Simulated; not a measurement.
# V_La (0) in a 64-atom cell of LiLaO2 (P2_1/c), part 2 of 2

Wanted: the geometry of V_La at charge 0 in LiLaO2 (P2_1/c), and the states that it brings. We take a cell of 64 host atoms with 1 La taken out.

Plane-wave PAW DFT, PBEsol; relaxation and single points of a defect supercell.

So far: Set-up; Geometry, PBEsol.

## Step 3: Levels and charges at this geometry

Level of this step: plane-wave PAW DFT, PBEsol; single point of a neutral defect supercell on the structure relaxed with PBEsol.

The relaxed structure is kept and the sampling changed to a 2×2×2 shifted mesh. This run also reports how far each state near the gap is spread, and the spin density at the nuclei.

The sampling is now a 2×2×2 shifted mesh.

q0_M3.point/input.yaml

```yaml
crystal:
  checkpoint: "../q0_M3.relax.run"
  host: checkpoint
basis:
  ecutwfc: 420
  xc_grid: 2
hamiltonian:
  xc: pbesol
kpoints:
  mp_grid: { grid: [2, 2, 2], shift: [0.5, 0.5, 0.5] }
magnetization:
  spin_polarized: true
  initial_magnetization: 3
  spin_locking: { lock_magnetization: hard }
scf:
  occupations: { method: fermi_dirac, width: 0.01 }
  max_iter: 80
output:
  forces: true
  eigenvalues: true
  charged_corrections:
    epsilon: [4.5, 4.58, 4.51]
    static_epsilon: [[20.94, 0.0, 1.74], [0.0, 19.87, 0.0], [1.74, 0.0, 23.55]]
    defect_position: [0.313469, 0.497877, 0.614032]
  eigenstates: { localisation: true }
  populations: true
  efg: {}
checkpoint:
  read: "../q0_M3.relax.run"
  write: "../q0_M3.point.run"
  compress: false
  write_wavefunctions: false
  write_every: 100000
```

The run is started by

```sh
$ dft run input.yaml --threads 4 --pin off --max-ram 14131MiB --backend cpu --events-out ev --progress --plain --runs-dir out
```

Numbers of over 12 decimals in the logs are rounded to 6 here.

Output:

```text
[...]
crystal.checkpoint: the structure is that of <dir>, a `relax` run, at its step 15: its result, under pbesol at a charge of 0 e; 63 atoms read, 0 with a starting moment; crystal.structure_sha256 for this input is
La: projections on atomic orbitals take those of the free atom [Kr 4d10] 4f0 5s2 5p6 5d1 6s2, of charge +0.00 (hamiltonian.pseudopotentials.projection_atoms); the dataset's partial waves leave at most 1.9e-5 of an orbital's norm unspanned inside its sphere
La: output.efg is read without spin–orbit coupling, which moves field gradients at and beside such atoms by some per cent and up to a factor of two; PAW files take it under magnetization.noncollinear and magnetization.spin_orbit
[...]
Crystal: 63 atoms, lattice volume = 819.245 Å³
Basis set: ecut = 420 eV, 16015 PW (Γ), exchange–correlation on 150×128×150 points (8 copies of the dense FFT grid, shifted against one another)
Bands: 267, of which v1, the nominal top of the filled ones, is band 203 counted from 1 (202 counted from 0)
Symmetry: 1 space group operations
[...]
k-points: 4 of 8 (time reversal used)
[...]
Stability of the state it starts from, as read at its close in the collinear treatment: not read negative (Ritz values of 1 − χ₀K, real part plus size of imaginary part, from 0.98 to 1.1, by its mixing steps under no symmetry); [...]
Starting moments: Σ|m| = 3 μB on 63 of 63 sites; this step starts from the density that it was given
[...]
iter 1 solved again at ethr=1.61e-5 eV; its pass at ethr=3.10e-3 eV (dr2=6.50e-2 eV) is discarded
[...]
SCF iter  15: F=-113703.841875 eV  HF=-113703.841875 eV  |F-HF|=8.25e-9  |Δ(HF+E_count)|=   6.02e-9  Δρ=9.46e-7 (↑4.40e-7 ↓9.46e-7)  dr2=1.71e-8  dr2_m=9.68e-10  M=3.000 μB ∫|m|=3.318 μB  ethr=7.03e-12  ⟨swp⟩=3.0  Hψ=4103  notcnv=0
SCF 1 converged in 15 iterations: F = -113703.841875 eV  dr2 = 1.71e-8
[...]
SCF converged after 15 iterations
[...]
Magnetization: 3.0000 μB (204.0000 up, 201.0000 down)
Absolute magnetization: 3.3205 μB (∫|ρ↑−ρ↓|, with the PAW one-centre terms)
[...]
Per-site moments (μB) at R_I (Å): [(-0.000148444, 0.750448), (-0.000824515, 0.794938), (-0.000466965, 0.777532), [... 60 left out ...]
Free energy (F): -113703.841875 eV
[...]
Internal energy: -113703.835112 eV  (E = F + TS)
E sigma→0 (E₀):  -113703.838493 eV
Entropy (-TS):   -0.006763 eV (-0.107 meV/atom)
Fermi energy:    7.881714 (↑ 9.938213, ↓ 7.880332) eV
[...]
--- Forces (eV/Å), atoms counted from 1 ---
  atom   1  Li     0.01656740    -0.02402569    -0.01426040
  atom   2  Li     0.00152203    -0.00717751    -0.00528766
  [... 4 atoms left out ...]
  atom   7  Li    -0.00963204    -0.00658689     0.00072035
  [... 25 atoms left out ...]
  atom  33  O     -0.03237682     0.04386804    -0.01249346
  [... 5 atoms left out ...]
  atom  39  O      0.01023802    -0.02166585    -0.01600700
  atom  40  O     -0.00030944     0.02826864     0.00976710
  [... 4 atoms left out ...]
  atom  45  O     -0.01635396     0.01173862    -0.03818487
  [... 2 atoms left out ...]
  atom  48  O     -0.00814229    -0.00049069    -0.01016658
  [... 7 atoms left out ...]
  atom  56  O      0.00323509     0.00160671    -0.00968454
  [... 3 atoms left out ...]
  atom  60  O     -0.02238180    -0.01202832    -0.05688058
  [... 3 atoms left out ...]
  max |Σ_I F_I| component: 2.16e-5 eV/Å
--- PAW observables at the nuclei: V_zz in 10²¹ V/m², potentials from the cell's mean, atoms counted from 1 ---
  atom   1  Li V_zz =    -0.292158   η = 0.4498   by run symmetry: allowed
            electrostatic potential = -173.734021 V   contact ρ = 93.161038 e/Å³   contact ρ_s (e/Å³): all electrons -0.007228, valence -0.007016
  atom   2  Li V_zz =    -0.178134   η = 0.4877   by run symmetry: allowed
[...]
atom   7  Li V_zz =    +0.340787   η = 0.7467   by run symmetry: allowed
[...]
atom  33  O  V_zz =    +2.558487   η = 0.6789   by run symmetry: allowed
[...]
atom  39  O  V_zz =    -1.239380   η = 0.3666   by run symmetry: allowed
[...]
atom  40  O  V_zz =    +1.864646   η = 0.8096   by run symmetry: allowed
[...]
atom  45  O  V_zz =    +4.530145   η = 0.1274   by run symmetry: allowed
[...]
atom  48  O  V_zz =    +1.533429   η = 0.6365   by run symmetry: allowed
[...]
atom  56  O  V_zz =    -1.860246   η = 0.3348   by run symmetry: allowed
[...]
atom  60  O  V_zz =    -2.193495   η = 0.7576   by run symmetry: allowed
[...]
--- Band table (eV; the first three rows and the last of 8) ---
[...]
[... further k-points left out ...]
--- Löwdin populations: 63 sites ---
  site symbol       q [e]    m [muB]
     0     Li      2.2558    -0.0021
     1     Li      2.2497    -0.0025
  [... 4 atoms left out ...]
     6     Li      2.2340    -0.0014
  [... 25 atoms left out ...]
    32      O      6.6721     0.1613
  [... 5 atoms left out ...]
    38      O      6.6801     0.0923
    39      O      6.6562     0.0988
  [... 4 atoms left out ...]
    44      O      6.6487     0.2275
  [... 2 atoms left out ...]
    47      O      6.7956     0.0704
  [... 7 atoms left out ...]
    55      O      6.8315     0.0402
  [... 3 atoms left out ...]
    59      O      6.6996     0.2299
  [... 3 atoms left out ...]
  spilling = 0.004446 (of n_electrons = 405.000000)
```

Elapsed: 3.6 min, on 4 threads of Arm Neoverse V1, shared host; peak memory 4.6 GiB; 14 min of CPU time.

The column dr2 measures how far the density is from self-consistency, as an energy; F and HF (Harris–Foulkes) agree once it is small.

Under PBEsol at a 2×2×2 shifted mesh the largest force component on this structure is 0.13 eV/Å, so it isn't at rest in these settings.

From eigenstates.tsv, first k-point; energies on the run's zero. The participation number counts the atoms that a state is spread over, of 63; bands count from 0.

```csv
spin,band,energy (eV),occupation,participation,largest share on,share
down,195,7.668,1.00,30.7,O62,0.09
down,196,7.696,1.00,31.7,O50,0.06
down,197,7.719,1.00,30.8,O48,0.07
down,198,7.781,1.00,27.5,O48,0.09
down,199,7.805,1.00,29.2,O62,0.09
down,200,7.848,0.96,25.8,O60,0.11
down,201,7.898,0.15,21.9,O60,0.12
down,202,7.966,0.00,26.9,O45,0.10
down,203,8.003,0.00,26.8,O61,0.09
down,204,12.111,0.00,35.0,La17,0.07
down,205,12.176,0.00,34.5,La19,0.07
up,198,7.638,1.00,27.6,O48,0.08
up,199,7.655,1.00,27.7,O33,0.10
up,200,7.682,1.00,32.2,O62,0.06
up,201,7.700,1.00,24.9,O62,0.10
up,202,7.753,1.00,29.5,O48,0.08
up,203,7.795,1.00,31.5,O41,0.05
up,204,12.104,0.00,34.9,La17,0.07
up,205,12.169,0.00,34.6,La19,0.07
up,206,12.223,0.00,35.3,La17,0.06
up,207,12.260,0.00,30.4,La30,0.08
up,208,12.329,0.00,33.5,La21,0.06
```

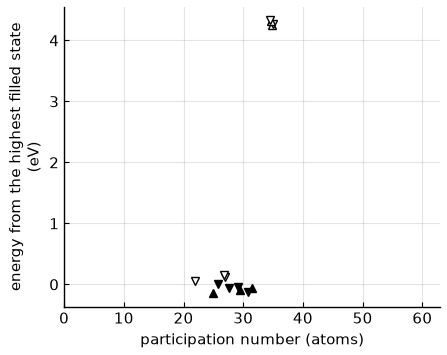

States next to the filling edge at the first k-point: energy against spread. Filled marks are occupied, open marks empty; triangles up and down are the spins.

Löwdin populations of the atoms near the centre, and their excess over far atoms of the same element, which can also hold differences between inequivalent host sites (the log counts sites from 0):

```csv
atom,distance from the centre (Å),electrons,excess
Li7,1.73,2.234,-0.025
O60,2.62,6.700,0.039
O56,2.62,6.831,0.171
O45,2.64,6.649,-0.012
O39,2.68,6.680,0.019
O40,2.69,6.656,-0.005
Li1,2.70,2.256,-0.004
O33,2.76,6.672,0.011
```

The largest moments in the atoms' spheres: O45 0.19, O60 0.19, O61 0.15, O33 0.13, O43 0.12, O35 0.12 μB.

Contact couplings A = (2/3) μ0 ge μB gN μN ρs / (2S h), for each element's most abundant magnetic isotope:

```csv
atom,isotope,distance from the centre (Å),contact spin density (e/Å³),A (MHz)
La26,139La,3.84,-0.214,-6.7
La21,139La,3.80,-0.209,-6.6
La28,139La,4.89,-0.194,-6.1
La20,139La,4.82,-0.154,-4.8
La17,139La,5.82,-0.149,-4.7
La24,139La,3.78,-0.128,-4.0
La25,139La,3.65,-0.126,-4.0
La27,139La,5.55,-0.115,-3.6
La19,139La,5.80,-0.108,-3.4
La23,139La,3.86,-0.0892,-2.8
```

From the caveats of place-levels on the PBEsol run of this state at a 2×2×2 shifted mesh, each cut to its opening words:

- charge 0 (3 μB): a band-filling correction moves a carrier to the host's band edge, which changes its energy by -0.040 eV
- charge 0 (3 μB): its sublattices stand up to 0.0603 Å off the host's, which by the two runs' forces adds about +0.01 eV to its energy against the host's, and moves the band [...]
- charge 0 (3 μB): its displacements don't fall off away from the defect: farther atoms stand 0.052 Å off the host's places

## Step 4: Outcome

```
charge                                                                 : 0
total moment                                                           : 3.00 μB, locked in the input
energy gained in the first finished relaxation of this state as set up : 2.56 eV, from the randomly displaced start
largest displacement from the ideal sites                              : 1.03 Å
atoms nearest to the centre                                            : Li 1.73, O 2.62, O 2.62, O 2.64, O 2.68, O 2.69, Li 2.70 Å
states at the filling edge                                             : filled in part
largest moment in an atom's sphere                                     : 0.19 μB on O45; 1 other comes within a tenth of that
```

At charge 0 the cell relaxes by 2.56 eV from its start (a figure that depends in part on that start) in its first finished relaxation; after the last one (PBEsol) atoms stand up to 1.03 Å from the ideal sites. place-levels (PBEsol) holds charge 0 at 3 μB (lowest) and 1 μB (0.01 eV over the lowest), and puts (+1/0) at 0.00 eV (with band filling) and (0/−1) at 0.00 eV (with band filling) above the valence top, with a gap of 3.74 eV. The energy fell by 2.557 eV from the randomly displaced start; against the sites as typed, Li7 ends farthest off, by 1.03 Å, once the mean shift is taken out. Under PBEsol at a 2×2×2 shifted mesh, some levels at the filling edge are filled in part, under a smearing of 0.01 eV. Under PBEsol at a 2×2×2 shifted mesh, the place-levels run that reads this state adds a band-filling term of -0.04 eV, which it does where it finds carriers beyond a band edge of the host. Under PBEsol the spin or a carrier reads as spread out; as far as it is, those hyperfine couplings shrink as the cell grows and aren't those of a centre alone. What this leaves open: PBEsol makes the gap too small and tends to spread out bound carriers; spin–orbit coupling, which can matter with heavy atoms, is left out; force components of up to 0.13 eV/Å remain in a run at the final settings.

[Logs are printed without paths, hosts, clocks, repeated set-up lines and the standing remarks that a program may print on its own settings, such as how far it seeks lower states.]

[Hosts, paths, dates, database ids (printed as entryN), source tags and the programs' standing remarks are cut or masked in the printed files.]

[A defect's name tells the site on which it was built; relaxed atoms can leave that site.]

[For some hosts the program warned that the k-mesh of the response run may be too coarse for force constants and the static dielectric constant; such warnings are not shown here.]
